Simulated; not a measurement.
# Quasiparticle gap of SiO2 (I2_12_12_1), part 2 of 2

Wanted: the gap of SiO2 (I2_12_12_1) with a many-body correction, and the time that it takes.

LDA, then G0W0 on it, plane waves, PAW. Known limits of the many-body steps: finite bands, screening cutoff and k mesh; no spin-orbit coupling in G0W0.

So far. Step 2 (The LDA band structure): Over mesh and path the gap is 5.383 eV, from k = (0.000, 0.000, 0.450) to k = Γ. The least direct gap found is 5.444 eV, at k = Γ. On the 8×8×8 mesh alone the same run gives 5.386 eV, so that mesh misses an edge of LDA: 5.386 − 5.383 = +0.003 eV.

## Step 3: G0W0 on the 6×6×6 mesh

G0W0 replaces the xc potential by a self-energy built once from the orbitals of the start. Levels are corrected in the window of bands that the input names, at points of the mesh.

This step: G0W0 on LDA, plane waves, PAW.

input.yaml

```yaml
crystal:
  lattice:
    - [-2.0577, 2.21005, 7.7862]
    - [2.0577, -2.21005, 7.7862]
    - [2.0577, 2.21005, -7.7862]
  atoms:
    - { symbol: Si, position: [0.5607858693, 0.8107858693, 0.75] }
    - { symbol: Si, position: [0.9392141307, 0.6892141307, 0.25] }
    - { symbol: Si, position: [0.8127630791, 0.0627630791, 0.75] }
    - { symbol: Si, position: [0.6872369209, 0.4372369209, 0.25] }
    - { symbol: O, position: [0.7003955858, 0.3679637432, 0.8114894921] }
    - { symbol: O, position: [0.0564742511, 0.8889060937, 0.6885105079] }
    - { symbol: O, position: [0.7996044142, 0.6110939063, 0.6675681574] }
    - { symbol: O, position: [0.4435257489, 0.1320362568, 0.8324318426] }
    - { symbol: O, position: [0.25, 0.5794193616, 0.3294193616] }
    - { symbol: O, position: [0.75, 0.9205806384, 0.1705806384] }
    - { symbol: O, position: [0.5630635597, 0.75, 0.3130635597] }
    - { symbol: O, position: [0.9369364403, 0.25, 0.1869364403] }
kpoints:
  mp_grid: { grid: [6, 6, 6] }
hamiltonian:
  xc: lda
  pseudopotentials: { kind: paw, source: dft }
scf:
  occupations: { method: fixed }
gw:
  n_empty_bands: 476
  ecut_chi: 130.0
  qp_bands: [v4, c4]
  qp_kpoints: band_edges
  screening: { model: contour_deformation }
```

The run is started by

```bash
$ dft run input.yaml --threads 16 --pin off --max-ram 92160MiB --backend cuda --events-out ev --progress --plain --runs-dir out --devices 1 --max-vram 157GiB
```

Numbers of over 12 decimals in the logs are rounded to 6 here.

What it wrote:

```text
GPUs: using 1 of 1 available (devices: 1).
[...]
Crystal: 12 atoms, lattice volume = 141.635 Å³
Basis set: ecut = 930 eV, 9103 PW (Γ)
Bands: 44, of which v1, the nominal top of the filled ones, is band 32 counted from 1 (31 counted from 0)
Symmetry: 4 space group operations
[...]
k-points: 46 of 216 (time reversal used)
[...]
SCF iter   1: F=—  HF=-6894.957013 eV  |F-HF|=—  |Δ(HF+E_count)|=         —  Δρ=1.27e-1  dr2=1.98e1  ethr=3.10e-3  ⟨swp⟩=5.4  Hψ=9204  notcnv=0  defer=404
[...]
SCF iter   9: F=-6888.803025 eV  HF=-6888.803025 eV  |F-HF|=4.41e-9  |Δ(HF+E_count)|=   2.84e-7  Δρ=4.66e-6  dr2=2.63e-8  ethr=1.56e-10  ⟨swp⟩=17.6  Hψ=12192  notcnv=0
SCF 1 converged in 9 iterations: F = -6888.803025 eV  dr2 = 2.63e-8
[...]
NSCF: frozen V_eff on 46 k-points, pencils in batches of 32, up to order 176
the band table was solved once the SCF had ended and its energy, with any forces and stress, was formed, with the checks that follow a solve (9349 applications of the Hamiltonian). They found nothing against the state; the energy, forces and stress were not computed again (output.eigenvalues in the input reference)
[...]
NSCF: frozen V_eff on 46 k-points
G₀W₀ screening: q 1/46
[... further progress lines ...]
[...]
SCF converged after 9 iterations
[...]
38    36     11.4381    -7.8111    -4.2978   -14.0583  0.8465    13.4140    13.3876  root
    39    29      2.4093   -26.3361     4.2978   -20.4732  0.7988     0.8222     0.8443  root
    39    30      2.5137   -26.3019     4.3282   -20.4026  0.7985     0.9202     0.9427  root
    39    31      2.6380   -26.4365     4.2825   -20.6155  0.7990     1.0785     1.0995  root
    39    32      2.7096   -26.6300     4.2880   -20.8213  0.7994     1.1686     1.1889  root
    39    33      8.6756    -9.2752    -3.6582   -14.5534  0.8523    10.3102    10.2956  root
    39    34     10.0509    -8.8051    -3.8110   -14.3220  0.8495    11.7745    11.7567  root
    39    35     10.1714    -8.2749    -3.9336   -14.0664  0.8447    12.0517    12.0292  root
    39    36     10.6925    -7.1050    -3.9342   -12.8239  0.8518    12.4971    12.4772  root
    40    29      2.3769   -26.3354     4.3201   -20.4456  0.7984     0.7848     0.8072  root
    40    30      2.4879   -26.2739     4.3168   -20.3896  0.7986     0.8981     0.9204  root
    40    31      2.5880   -26.3359     4.2747   -20.5151  0.7990     1.0205     1.0419  root
    40    32      2.7316   -26.6550     4.2860   -20.8523  0.7994     1.1949     1.2150  root
    40    33      9.1175    -9.3762    -3.7494   -14.8187  0.8492    10.8275    10.8106  root
    40    34     10.1028    -9.4292    -3.8210   -14.9874  0.8477    11.8584    11.8400  root
    40    35     10.2169    -8.4955    -3.9374   -14.3056  0.8436    12.1126    12.0896  root
    40    36     10.7620    -7.1175    -3.9615   -12.8763  0.8513    12.5795    12.5592  root
    41    29      2.3191   -26.2525     4.2871   -20.3999  0.7990     0.7315     0.7536  root
    41    30      2.5616   -26.3686     4.2786   -20.5403  0.7993     0.9906     1.0120  root
    41    31      2.6009   -26.4347     4.2814   -20.6107  0.7994     1.0372     1.0583  root
    41    32      2.6300   -26.4449     4.3273   -20.5748  0.7983     1.0657     1.0872  root
    41    33      9.2473    -9.4253    -3.7297   -14.8452  0.8487    10.9545    10.9375  root
    41    34     10.0031    -9.3102    -3.8869   -14.9879  0.8468    11.8137    11.7939  root
    41    35     10.4233    -7.8533    -3.9347   -13.5773  0.8474    12.2336    12.2127  root
    41    36     10.6981    -7.1456    -3.9642   -12.8847  0.8522    12.4927    12.4730  root
    42    29      2.2226   -26.1754     4.3526   -20.2321  0.7976     0.6083     0.6319  root
    42    30      2.4242   -26.2792     4.3086   -20.4076  0.7987     0.8390     0.8612  root
    42    31      2.5479   -26.1914     4.2612   -20.3758  0.7991     0.9718     0.9935  root
    42    32      2.7394   -26.7105     4.2894   -20.9111  0.7992     1.2095     1.2294  root
    42    33      9.7188    -9.6282    -3.9854   -15.4497  0.8446    11.5763    11.5548  root
    42    34     10.3648    -9.0697    -3.9414   -14.9184  0.8402    12.2965    12.2720  root
    42    35     10.7262    -9.8324    -3.9638   -15.6465  0.8428    12.5989    12.5765  root
    42    36     11.1127    -7.4245    -4.0484   -13.3399  0.8476    13.0027    12.9797  root
    43    29      2.3394   -26.3855     4.2935   -20.5428  0.7987     0.7686     0.7902  root
    43    30      2.5410   -26.3767     4.2966   -20.5258  0.7992     0.9652     0.9868  root
    43    31      2.5770   -26.3493     4.2903   -20.5104  0.7987     1.0070     1.0286  root
    43    32      2.6619   -26.5282     4.3036   -20.6904  0.7990     1.1068     1.1277  root
    43    33      9.5293    -9.4404    -3.8129   -14.9959  0.8468    11.2905    11.2718  root
    43    34     10.1096    -9.3769    -3.9326   -15.1365  0.8458    11.9575    11.9366  root
    43    35     10.5517    -8.3307    -3.9463   -14.0920  0.8454    12.3885    12.3667  root
[...]
44    33     10.2103    -9.3504    -3.9121   -15.0543  0.8441    12.0232    12.0020  root
    44    34     10.4378    -9.1719    -4.1201   -15.1933  0.8448    12.3628    12.3391  root
    44    35     10.7932    -6.9000    -3.9619   -12.5764  0.8527    12.5266    12.5077  root
    44    36     11.2838    -8.1677    -4.0942   -14.1252  0.8436    13.1715    13.1471  root
    45    29      2.4069   -26.3479     4.3001   -20.4816  0.7989     0.8186     0.8407  root
    45    30      2.5587   -26.4063     4.3382   -20.5060  0.7984     0.9745     0.9966  root
    45    31      2.5795   -26.2980     4.2697   -20.4799  0.7990     1.0096     1.0311  root
    45    32      2.7295   -26.6521     4.2833   -20.8523  0.7995     1.1928     1.2129  root
    45    33      8.9875    -9.3291    -3.6817   -14.6728  0.8497    10.6656    10.6495  root
    45    34      9.7200    -9.4584    -3.7435   -14.8838  0.8500    11.4183    11.4019  root
    45    35     10.1197    -8.2922    -3.9130   -14.0561  0.8451    11.9927    11.9706  root
    45    36     10.5926    -7.0757    -3.9152   -12.7643  0.8524    12.3854    12.3660  root
```

Wall time 5.1 min (1 × NVIDIA GB200 with 16 threads of Arm Neoverse V2, shared host); peak memory 7.3 GiB.

This step gave:

* bands summed: 508
* RPA ε∞ on this mesh (eigenvalues): 2.326, 2.586, 2.647
* plane waves in the screening matrix: 477
* q-points in the mesh: 216
* G0W0 gap over the corrected points: 8.480 eV
* k of the valence top: 0, 0, -0.5
* k of the conduction bottom: 0, 0, 0
* starting gap on the mesh: 5.408 eV
* Z at the valence top: 0.7985
* Z at the conduction bottom: 0.8561
* least direct G0W0 gap over the corrected points: 8.541 eV

Over all 46 irreducible mesh points the G0W0 gap is 8.480 eV, from k = (0.000, 0.000, -0.500) to k = Γ. The LDA gap of this run on the mesh is 5.408 eV. The two states that bound the G0W0 gap lie that far apart at the start, so the correction of the gap is 8.480 − 5.408 = +3.072 eV. The start of this run differs from the step before in mesh (8×8×8 and 6×6×6), files (soft_2 PAW and hard PAW) and plane-wave cutoff (420 eV and 930 eV).

Labels follow the order of the start: v1 is the top filled band, c1 the lowest empty one; levels that stay degenerate share a row, the window can cut a multiplet, doubted levels are not marked in this list, bands outside the window were not corrected, and the list may be a part of the corrected levels. The levels before and after the correction (eV, zero at the valence-band top of each column):

```csv
,conduction bottom,valence top
Kohn-Sham,5.41,0.00
G0W0,8.48,0.00
```

```csv
,level,occupation,energy (eV)
Kohn-Sham,Γ v3,2,-0.190
Kohn-Sham,Γ v2,2,-0.155
Kohn-Sham,Γ v1,2,-0.046
Kohn-Sham,Γ c1,0,5.408
Kohn-Sham,Γ c2,0,7.539
Kohn-Sham,Γ c3,0,7.622
Kohn-Sham,(0 0 -0.5) v3,2,-0.199
Kohn-Sham,(0 0 -0.5) v2,2,-0.038
Kohn-Sham,(0 0 -0.5) v1,2,0.000
Kohn-Sham,(0 0 -0.5) c1,0,8.284
Kohn-Sham,(0 0 -0.5) c2,0,8.328
Kohn-Sham,(0 0 -0.5) c3,0,9.265
G0W0,Γ v3,2,-0.250
G0W0,Γ v2,2,-0.179
G0W0,Γ v1,2,-0.061
G0W0,Γ c1,0,8.480
G0W0,Γ c2,0,10.720
G0W0,Γ c3,0,11.018
G0W0,(0 0 -0.5) v3,2,-0.225
G0W0,(0 0 -0.5) v2,2,-0.043
G0W0,(0 0 -0.5) v1,2,0.000
G0W0,(0 0 -0.5) c1,0,11.756
G0W0,(0 0 -0.5) c2,0,11.781
G0W0,(0 0 -0.5) c3,0,12.862
```

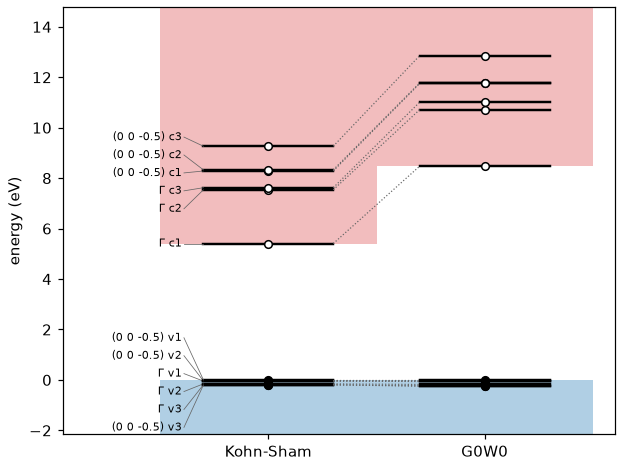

Levels before and after the correction. Shaded: valence and conduction bands. Filled marks are occupied levels, open marks empty ones.

The parts of the quasiparticle energy for the two states that bound the G0W0 gap, in eV on the run's own scale (QP = start + Σx + Σc − Vxc, with Σc at the quasiparticle energy):

```csv
edge,k,band,start,Σx,Σc,Vxc,Z,QP
valence top,"(0.000, 0.000, -0.500)",32,2.755,−26.743,4.305,−20.930,0.798,1.247
conduction bottom,Γ,33,8.162,−8.931,−3.659,−14.154,0.856,9.727
```

## Step 4: The runs together

Each gap is the least one over the points named; times are wall times on shared hosts, not benchmarks. A G0W0 time includes the run's own self-consistent start.

```csv
level,mesh,"files, cutoff","bands summed, screening",points,gap (eV),valence top,conduction bottom,least direct gap (eV),time
LDA,8×8×8,"soft_2 PAW, 420 eV",-,mesh and path,5.383,"(0.000, 0.000, 0.450)",Γ,5.444,2 s
G0W0@LDA,6×6×6,"hard PAW, 930 eV","508, 130 eV",all 46 irreducible mesh points,8.480,"(0.000, 0.000, -0.500)",Γ,8.541,5.1 min
```

## Step 5: Results

```json
{
  "LDA gap over mesh and path": "5.383 eV, from k = (0.000, 0.000, 0.450) to k = Γ",
  "G0W0@LDA gap over all 46 irreducible mesh points": "8.480 eV, from k = (0.000, 0.000, -0.500) to k = Γ",
  "GW settings": "6×6×6 mesh, 476 empty bands, screening to 130 eV, hard PAW files",
  "known limits": "finite bands, screening cutoff and k mesh; no spin-orbit coupling in G0W0"
}
```

In words: Over all 46 irreducible mesh points the G0W0 gap is 8.480 eV, from k = (0.000, 0.000, -0.500) to k = Γ. The LDA gap of this run on the mesh is 5.408 eV. The two states that bound the G0W0 gap lie that far apart at the start, so the correction of the gap is 8.480 − 5.408 = +3.072 eV. The valence state moves by 1.247 − 2.755 = −1.508 eV and the conduction state by 9.727 − 8.162 = +1.565 eV, on the run's own scale; how far single levels stand from their limit in bands is not shown. Over mesh and path, LDA puts the valence top at k = (0.000, 0.000, 0.450), where no G0W0 correction was computed. The G0W0 gap over the whole zone is therefore not known from this run; at its settings it can only be equal to or under the 8.480 eV found, and no correction is carried over from another point. For the start itself the gap is 5.383 eV over mesh and path and 5.408 eV on the mesh of the G0W0 run, in runs that differ in mesh (8×8×8 and 6×6×6), files (soft_2 PAW and hard PAW) and plane-wave cutoff (420 eV and 930 eV). No second run with other bands and screening cutoff is shown, so the distance to the basis limit is not known. The G0W0 runs are scalar-relativistic. No pair of G0W0 runs that differ in the mesh alone is shown (6×6×6 is a supercell whose nearest images lie 25 Å apart), so the error from the mesh is not known here. G0W0 is shown with one set of atomic data (hard PAW), so the error from the files is not known here.

[Paths, hosts, dates, memory and timing lines, banners, echoed tables and standing remarks are left out of the program output.]

[Logs are printed without paths, hosts, clocks, repeated set-up lines and the standing remarks that a program may print on its own settings, such as how far it seeks lower states.]

[Runs of the session that timed out or met a known fault of the program may be left out.]

[Cells called generated may have been cut or substituted from an entry of the Crystallography Open Database or the Materials Project.]

[Hosts, paths, dates, database ids (printed as entryN), source tags and the programs' standing remarks are cut or masked in the printed files.]

[Where an RPA ε∞ is given, it is that of the G0W0 mesh and is not shown converged in it. Names of k-points follow the symmetry that the program found, which can be lower than the space group named. Band edges on a path are those of the sampled points; other points can move an edge, and change direct to indirect where valleys lie close.]

[Hybrid gaps are those of their k-mesh and are not shown converged in it.]
